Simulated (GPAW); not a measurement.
## Core-hole calculation of the Sc K edge in Sc on a Y site in YSi2Ru2

Aim: near-edge spectra at the defect, next to it and farther off in Sc on a Y site in YSi2Ru2.

Calculated with GPAW 26.7.0; X-ray absorption from dipole matrix elements to empty bands, plane-wave PAW LDA.

The database entry behind the starting cell has ideal inner coordinates that were not refined, so it need not match the best structure at ambient conditions.

**1. Starting point**

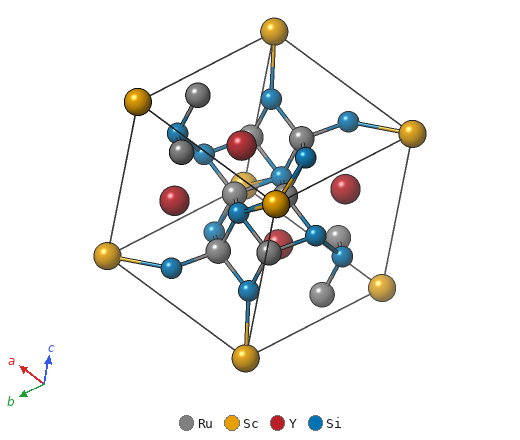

The cell as given, from a free direction (ruthenium grey, scandium orange, yttrium red, silicon blue). Bonds to atoms that aren't drawn are left out. Some periodic images of atoms are drawn too.

The cell holds 25 atoms: 10 Ru, 1 Sc, 4 Y and 10 Si. Cell: a = 8.119 Å, b = 8.119 Å, c = 8.119 Å, α = 108.1°, β = 69.8°, γ = 69.8°. It derives from YSi2Ru2. Sc on a Y site, neutral, in a 25-site supercell of YSi2Ru2.

As a file:

```xyz
25
Lattice="2.0779 6.2336 -4.7686 6.2336 -2.0779 -4.7686 -6.2336 2.0779 -4.7686" Properties=species:S:1:pos:R:3 pbc="T T T"
Ru    2.0778    0.0000   -7.1528
Ru    0.0000    2.0778   -2.3843
Ru   -2.0778    4.1557   -7.1528
Ru    2.0779    4.1557   -7.1528
Ru    0.0000    6.2336  -11.9214
Ru    0.0000    2.0778   -7.1528
Ru    4.1557    2.0778   -7.1528
Ru    2.0778    4.1557  -11.9214
Ru    0.0000    6.2336   -7.1528
Ru    2.0778    0.0000   -2.3843
Sc    0.0000    0.0000    0.0000
Y    -2.0778    2.0779   -4.7686
Y     2.0779    2.0779   -4.7686
Y     0.0000    4.1557   -9.5371
Y     4.1557    4.1557   -9.5371
Si    0.0000    0.0000   -3.5764
Si   -2.0779    2.0779   -8.3450
Si    2.0779    2.0779   -8.3450
Si    6.2336    2.0778   -8.3450
Si   -2.0779    6.2336   -8.3450
Si    0.0000    0.0000   -5.9607
Si    4.1557    0.0000   -5.9607
Si   -4.1557    4.1557   -5.9607
Si    0.0000    4.1557   -5.9607
Si    4.1557    4.1557   -5.9607
```

**2. Relaxation**

Bond lengths around the absorber set the edge shape, so the atoms are relaxed before any spectrum.

relax.py reads:

```python
import numpy as np
from ase import Atoms
from ase.parallel import parprint, paropen
from gpaw import GPAW, PW, FermiDirac, Mixer, MixerDif, setup_paths
from ase.optimize import BFGS

atoms = Atoms('Ru10ScY4Si10',
    cell=[[2.07785, 6.23355, -4.76855],
     [6.23355, -2.07785, -4.76855],
     [-6.23355, 2.07785, -4.76855]],
    scaled_positions=[[0.1, 0.85, 0.55],
     [0.3, 0.05, 0.15],
     [0.5, 0.25, 0.75],
     [0.7, 0.45, 0.35],
     [0.9, 0.65, 0.95],
     [0.3, 0.55, 0.65],
     [0.5, 0.75, 0.25],
     [0.7, 0.95, 0.85],
     [0.9, 0.15, 0.45],
     [0.1, 0.35, 0.05],
     [0, 0, 0],
     [0.2, 0.2, 0.6],
     [0.4, 0.4, 0.2],
     [0.6, 0.6, 0.8],
     [0.8, 0.8, 0.4],
     [0, 0.375, 0.375],
     [0.2, 0.575, 0.975],
     [0.4, 0.775, 0.575],
     [0.6, 0.975, 0.175],
     [0.8, 0.175, 0.775],
     [0, 0.625, 0.625],
     [0.2, 0.825, 0.225],
     [0.4, 0.025, 0.825],
     [0.6, 0.225, 0.425],
     [0.8, 0.425, 0.025]],
    pbc=True)
atoms.calc = GPAW(legacy_gpaw=True, mode=PW(400, force_complex_dtype=True), xc='LDA', setups={},
    kpts={'size': (3, 3, 3), 'gamma': True}, occupations=FermiDirac(0.08),
    charge=0, mixer=Mixer(0.1, 5, 50), maxiter=150,
    convergence={'density': 0.0001, 'eigenstates': 1e-6}, txt='relax.txt')
steps = []
opt = BFGS(atoms, logfile='-')
opt.attach(lambda: steps.append([atoms.get_potential_energy(), float(np.linalg.norm(atoms.get_forces(), axis=1).max())]))
done = opt.run(fmax=0.06, steps=35)
out = dict(done=bool(done), steps=steps, frac=atoms.get_scaled_positions().tolist())
import json
with paropen('out.json', 'w') as f:
    json.dump(out, f)
```

On the command line:

```console
$ OMP_NUM_THREADS=1 mpirun -n 4 gpaw python relax.py
```

Numbers of over 12 decimals in the logs are rounded to 6 here.

What it wrote:

```text
Input parameters:
  convergence: {density: 0.0001,
                eigenstates: 1e-06}
  kpts: {gamma: True,
         size: (3, 3, 3)}
  maxiter: 150
  mixer: {backend: pulay,
          beta: 0.1,
          method: separate,
          nmaxold: 5,
          weight: 50}
  mode: {ecut: 400.0,
         force_complex_dtype: True,
         name: pw}
  occupations: {fixmagmom: False,
                name: fermi-dirac,
[...]
23 Si   -0.00486   -0.00974    0.03741
 24 Si    0.00974   -0.00486    0.03741
Step     Time          Energy          fmax
BFGS:    0 22:32:42     -216.170296        1.256802
BFGS:    1 22:33:11     -216.354146        0.921303
BFGS:    2 22:33:45     -216.590600        0.116938
BFGS:    3 22:34:05     -216.594674        0.070988
BFGS:    4 22:34:18     -216.595581        0.060371
BFGS:    5 22:34:41     -216.595263        0.112883
BFGS:    6 22:35:01     -216.597781        0.041569
[key lines of the parts left out:]
Converged after 6 iterations.
Dipole moment: (0.000000, -0.000000, 0.000000) |e|*Ang
Free energy:   -216.597781
Fermi level: 9.38477
```

Run time: 3.5 min. Hardware: 4 MPI ranks of Intel Xeon Platinum 8375C at 2.90GHz (Ice Lake), shared host; peak memory 0.4 GiB; 14 min of CPU time.

In 6 steps the energy fell by 455 meV (energies extrapolated to zero smearing) and the largest force to 0.042 eV/Å. Atom 16 (Si; the text counts from 1, the script from 0) is among those that moved most, by 0.08 Å.

**3. Ground state of the crystal**

The ground state comes first: it tells whether the system has a gap, which decides how the excited electron is treated.

scf.py reads:

```python
import numpy as np
from ase import Atoms
from ase.parallel import parprint, paropen
from gpaw import GPAW, PW, FermiDirac, Mixer, MixerDif, setup_paths
from gpaw.test import gen
setup_paths.insert(0, '.')
gen('Sc', name='nch1s', xcname='LDA', corehole=(1, 0, 0), write_xml=True)
from gpaw.mpi import world
world.barrier()

atoms = Atoms('Ru10ScY4Si10',
    cell=[[2.07785, 6.23355, -4.76855],
     [6.23355, -2.07785, -4.76855],
     [-6.23355, 2.07785, -4.76855]],
    scaled_positions=[[0.0998764, 0.8510515, 0.5521216],
     [0.2989298, 0.0490722, 0.1489485],
     [0.5, 0.25, 0.75],
     [0.7010702, 0.4478784, 0.348002],
     [0.9001236, 0.651998, 0.9509278],
     [0.2989298, 0.5521216, 0.651998],
     [0.5, 0.75, 0.25],
     [0.7010702, 0.9509278, 0.8510515],
     [0.9001236, 0.1489485, 0.4478784],
     [0.0998764, 0.348002, 0.0490722],
     [0, 0, 0],
     [0.2000656, 0.2000531, 0.5998813],
     [0.3998282, 0.4001187, 0.2000531],
     [0.6001718, 0.5998813, 0.7999469],
     [0.7999344, 0.7999469, 0.4001187],
     [0, 0.3667097, 0.3667097],
     [0.1993261, 0.567491, 0.9680477],
     [0.4005567, 0.766817, 0.567491],
     [0.5994433, 0.9680477, 0.1673737],
     [0.8006739, 0.1673737, 0.766817],
     [0, 0.6332903, 0.6332903],
     [0.1993261, 0.8326263, 0.233183],
     [0.4005567, 0.0319523, 0.8326263],
     [0.5994433, 0.233183, 0.432509],
     [0.8006739, 0.432509, 0.0319523]],
    pbc=True)
atoms.calc = calc = GPAW(legacy_gpaw=True, mode=PW(400, force_complex_dtype=True), xc='LDA', setups={10: 'nch1s'},
    kpts={'size': (3, 3, 3), 'gamma': True}, occupations=FermiDirac(0.05),
    charge=0, mixer=Mixer(0.1, 5, 50), maxiter=150,
    convergence={'density': 0.0001, 'eigenstates': 1e-6}, txt='scf.txt')
energy = atoms.get_potential_energy() + calc.get_reference_energy()
ef = calc.get_fermi_level()
out = dict(energy=energy, fermi=ef, forces=atoms.get_forces().tolist())
parprint(f'all-electron energy {energy:.4f} eV, Fermi level {ef:.4f} eV')
ev = np.array([[calc.get_eigenvalues(k, s) for k in range(len(calc.get_ibz_k_points()))] for s in range(calc.get_number_of_spins())])
out['homo'], out['lumo'], out['counts'] = ev[ev < ef].max(), ev[ev > ef].min(), sorted(set((ev < ef).sum((0, 2)).tolist()))
out['filled'] = (ev[:, 0] < ef).sum(1).tolist()
import json
with paropen('out.json', 'w') as f:
    json.dump(out, f)
```

On the command line:

```console
$ OMP_NUM_THREADS=1 mpirun -n 4 gpaw python scf.py
```

What it wrote:

```text
Input parameters:
  convergence: {density: 0.0001,
                eigenstates: 1e-06}
  kpts: {gamma: True,
         size: (3, 3, 3)}
  maxiter: 150
  mixer: {backend: pulay,
          beta: 0.1,
          method: separate,
          nmaxold: 5,
          weight: 50}
  mode: {ecut: 400.0,
         force_complex_dtype: True,
         name: pw}
  occupations: {fixmagmom: False,
                name: fermi-dirac,
                width: 0.05}
  setups: {10: nch1s}

Initialize ...

[... PAW data sets ...]

Reference energy: -1698514.455288  # eV

Spin-paired calculation

[... convergence settings ...]
Symmetries present (total): 2
  [... symmetry matrices ...]

27 k-points: 3 x 3 x 3 Monkhorst-Pack grid
14 k-points in the irreducible part of the Brillouin zone
       k-points in crystal coordinates                weights
   0:     0.00000000    0.00000000    0.00000000          1/27
   1:     0.00000000    0.00000000    0.33333333          2/27
   2:     0.00000000    0.33333333   -0.33333333          2/27
   3:     0.00000000    0.33333333    0.00000000          2/27
   4:     0.00000000    0.33333333    0.33333333          2/27
   5:     0.33333333   -0.33333333   -0.33333333          2/27
   6:     0.33333333   -0.33333333    0.00000000          2/27
   7:     0.33333333   -0.33333333    0.33333333          2/27
   8:     0.33333333    0.00000000   -0.33333333          2/27
   9:     0.33333333    0.00000000    0.00000000          2/27
          ...
  13:     0.33333333    0.33333333    0.33333333          2/27

Wave functions: Plane wave expansion
  Cutoff energy: 400.000 eV
  Number of coefficients (min, max): 7457, 7490
  Pulay-stress correction: 0.000000 eV/Ang^3 (de/decut=0.000000)
  Using FFTW library
  Wavefunction extrapolation:
    Improved wavefunction reuse through dual PAW basis

Occupation numbers: Fermi-Dirac:
  width: 0.0500  # eV

Eigensolver
   Davidson(niter=2)

Densities:
  Coarse grid: 40*40*40 grid
  Fine grid: 80*80*80 grid
  Total Charge: 0.000000

Density mixing:
  Method: separate
  Backend: pulay
  Linear mixing parameter: 0.1
  old densities: 5
  Width of damping distribution: 1.1
  Damping of long wavelength oscillations: 50

[... Hamiltonian set-up ...]
Number of atoms: 25
Number of atomic orbitals: 235
Number of bands in calculation: 157
Number of valence electrons: 255
Bands to converge: occupied

... initialized

Initializing position-dependent things.

Density initialized from atomic densities
Creating initial wave functions:
  157 bands from LCAO basis set

                 Sc

                  Ru
                      Ru

         Si  Y   Si Si Y      Si
                     Ru
               Rui       Ru
                 Siu       Siu
                      Rui
             Si     Y         Y   Si

                     Ru
                         Ru

Atomic positions and initial magnetic moments

Positions:
   0 Ru     2.070923    0.001453   -7.167367    ( 0.0000,  0.0000,  0.0000)
   1 Ru    -0.001453    2.070922   -2.369733    ( 0.0000,  0.0000,  0.0000)
   2 Ru    -2.077850    4.155700   -7.152825    ( 0.0000,  0.0000,  0.0000)
   3 Ru     2.079303    4.162628   -7.138284    ( 0.0000,  0.0000,  0.0000)
   4 Ru     0.006928    6.232097  -11.935916    ( 0.0000,  0.0000,  0.0000)
   5 Ru    -0.001453    2.070922   -7.167366    ( 0.0000,  0.0000,  0.0000)
   6 Ru     4.155700    2.077850   -7.152825    ( 0.0000,  0.0000,  0.0000)
[...]
22 Si    -4.158745    4.160571   -6.032861    ( 0.0000,  0.0000,  0.0000)
  23 Si     0.003045    4.150829   -6.032861    ( 0.0000,  0.0000,  0.0000)
  24 Si     4.160570    4.158744   -6.032860    ( 0.0000,  0.0000,  0.0000)

Unit cell:
           periodic     x           y           z      points  spacing
  1. axis:    yes    2.077850    6.233550   -4.768550    40     0.1643
  2. axis:    yes    6.233550   -2.077850   -4.768550    40     0.1664
  3. axis:    yes   -6.233550    2.077850   -4.768550    40     0.1664

  Lengths:   8.118724   8.118724   8.118724
  Angles:  108.061331  69.819268  69.819268

Effective grid spacing dv^(1/3) = 0.1860

iter:   1  -225.820520
iter:   2  -222.371512   -0.85  -1.26
iter:   3  -217.604032   -0.60  -1.30
iter:   4  -218.763987   -1.20  -1.55
iter:   5  -216.704970   -1.05  -1.48
iter:   6  -217.363463   -1.50  -1.98
iter:   7  -216.747845   -2.55  -1.93
iter:   8  -216.502949   -1.72  -2.12
iter:   9  -216.477967   -3.31  -2.52
iter:  10  -216.473051c  -4.13  -2.87
iter:  11  -216.472151c  -4.08  -3.07
iter:  12  -216.472082c  -5.05  -3.29
iter:  13  -216.471930c  -5.19  -3.45
iter:  14  -216.471842c  -5.67  -3.56
iter:  15  -216.471855c  -5.69  -3.78
iter:  16  -216.471866c  -6.78c -4.03c

Converged after 16 iterations.

Dipole moment: (-0.000000, 0.000000, -0.000000) |e|*Ang

Energy contributions relative to reference atoms: (reference = -1698514.455288)

Kinetic:        +61.849888
Potential:      -76.762101
External:        +0.000000
XC:            -198.405311
Entropy (-ST):   -0.096498
Local:           -3.106092
SIC:             +0.000000
--------------------------
Free energy:   -216.520115
Extrapolated:  -216.471866

Showing only first 2 kpts
 Kpt  Band  Eigenvalues  Occupancy
  0   125      9.16604    1.97869
  0   126      9.43180    0.62679
  0   127      9.72234    0.00273
  0   128      9.72234    0.00273

  1   125      9.15296    1.98355
  1   126      9.47095    0.34520
  1   127      9.50156    0.20319
  1   128      9.59650    0.03331

Fermi level: 9.39258

No gap
No difference between direct/indirect transitions

Forces in eV/Ang:
  0 Ru   -0.03524    0.01387   -0.03312
  1 Ru   -0.01388   -0.03522    0.03312
  2 Ru   -0.00000   -0.00000    0.00000
  3 Ru    0.01387    0.03522    0.03312
  4 Ru    0.03522   -0.01386   -0.03312
  5 Ru   -0.01387   -0.03522   -0.03312
  6 Ru    0.00000    0.00000   -0.00000
[...]
22 Si    0.00323    0.00819    0.01771
 23 Si   -0.00323   -0.00819    0.01771
 24 Si    0.00819   -0.00322    0.01770
Scalar-relativistic atomic LDA calculation for Sc (Scandium, Z=21)
Core hole in 1s state (1s occupation: 2.0)
600 radial gridpoints.
|------------------------------------------------|
|------------------------------------------------|
[... the atom generator's iteration count ...]

Energy contributions:
-------------------------
Kinetic:     +767.457608
XC:           -37.092069
Potential:  -1492.606323
-------------------------
Total:       -762.240784

state      eigenvalue         ekin         rmax
-----------------------------------------------
1s^2.0 :  -161.115533   213.479235        0.048
2s^2.0 :   -17.378234    36.310250        0.284
2p^6.0 :   -14.259882    35.282801        0.232
3s^2.0 :    -2.010394     7.346128        0.926
3p^6.0 :    -1.233599     6.170333        0.967
3d^1.0 :    -0.125875     2.904225        1.096
4s^2.0 :    -0.157729     0.781674        3.069
4p^0.0 :    -0.055869     0.428549        4.035
-----------------------------------------------
(units: Bohr and Hartree)

Generating PAW setup
Kinetic energy of the core from tauc = 714.815722
Cutoffs:
rc(s)=2.320
rc(p)=2.420
rc(d)=2.260
rc(vbar)=2.260
rc(comp)=2.320
rc(nct)=2.420

Kinetic energy of the core states: 711.275779
Charge: 0.0
Core electrons: 10.0
Valence electrons: 11.0
Pseudo-core charge: 0.000003
Shape function alpha=1.858
Pseudo-electron charge 5.370589
state    eigenvalue         norm
--------------------------------
3s(2) :    -2.010394     0.485647
4s(2) :    -0.157729     0.974367
3p(6) :    -1.233599     0.308068
4p(0) :    -0.055869     0.980668
3d(1) :    -0.125875     0.602148
*d    :     0.874125
--------------------------------

Diagonalizing with gridspacing h=0.050

state   all-electron     PAW
-------------------------------
3s:      -2.010394    -2.010857
3p:      -1.233599    -1.234662
3d:      -0.125875    -0.126424
*f:                    0.063053
-------------------------------
all-electron energy -1698730.9272 eV, Fermi level 9.3926 eV
```

Elapsed: 2.7 min, on 4 MPI ranks; peak memory 0.57 GiB; 11 min of CPU time.

The mesh shows no gap, so the system is treated as a metal and the core electron is put at the Fermi level (neutral cell).

**4. Cell without a hole, the energy reference**

The photon energy needs a difference of total energies, so the cell and mesh of the coming hole run are first run without a hole.

Changes to scf.py since step 3:

```diff
@@ -41,3 +41,3 @@
 atoms.calc = calc = GPAW(legacy_gpaw=True, mode=PW(400, force_complex_dtype=True), xc='LDA', setups={10: 'nch1s'},
-    kpts={'size': (3, 3, 3), 'gamma': True}, occupations=FermiDirac(0.05),
+    kpts={'size': (3, 3, 3), 'gamma': True}, occupations=FermiDirac(0.1),
     charge=0, mixer=Mixer(0.1, 5, 50), maxiter=150,
```

What it wrote:

```text
Input parameters:
  convergence: {density: 0.0001,
                eigenstates: 1e-06}
  kpts: {gamma: True,
         size: (3, 3, 3)}
  maxiter: 150
  mixer: {backend: pulay,
          beta: 0.1,
          method: separate,
          nmaxold: 5,
          weight: 50}
  mode: {ecut: 400.0,
         force_complex_dtype: True,
         name: pw}
  occupations: {fixmagmom: False,
                name: fermi-dirac,
[...]
4s(2) :    -0.157729     0.974367
3p(6) :    -1.233599     0.308068
4p(0) :    -0.055869     0.980668
3d(1) :    -0.125875     0.602148
*d    :     0.874125
--------------------------------

Diagonalizing with gridspacing h=0.050

state   all-electron     PAW
-------------------------------
3s:      -2.010394    -2.010857
3p:      -1.233599    -1.234662
3d:      -0.125875    -0.126424
*f:                    0.063053
-------------------------------
all-electron energy -1698730.9212 eV, Fermi level 9.3844 eV
[key lines of the parts left out:]
Converged after 16 iterations.
Dipole moment: (-0.000000, 0.000000, -0.000000) |e|*Ang
Free energy:   -216.671443
Fermi level: 9.38445
```

Run time: 2.7 min. Hardware: 4 MPI ranks; peak memory 0.57 GiB; 11 min of CPU time.

Reference energy: -1698730.921 eV with the cores included.

[end of part 1 of 3]

[Banner, clock and machine lines of the logs are left out without a mark of their own.]

[Logs are printed without paths, hosts, clocks, repeated set-up lines and the standing remarks that a program may print on its own settings, such as how far it seeks lower states.]

[Hosts, paths, dates, database ids (printed as entryN), source tags and the programs' standing remarks are cut or masked in the printed files.]

[Lists of maxima count a maximum above −3 eV only where it reaches 4 % of the highest in the window and stands out from its surroundings by 2 % of it (1.5 % where it reaches 55 %); shoulders and weaker maxima are passed over, and of the rest the first, up to two pre-edge ones and the few strongest are named.]
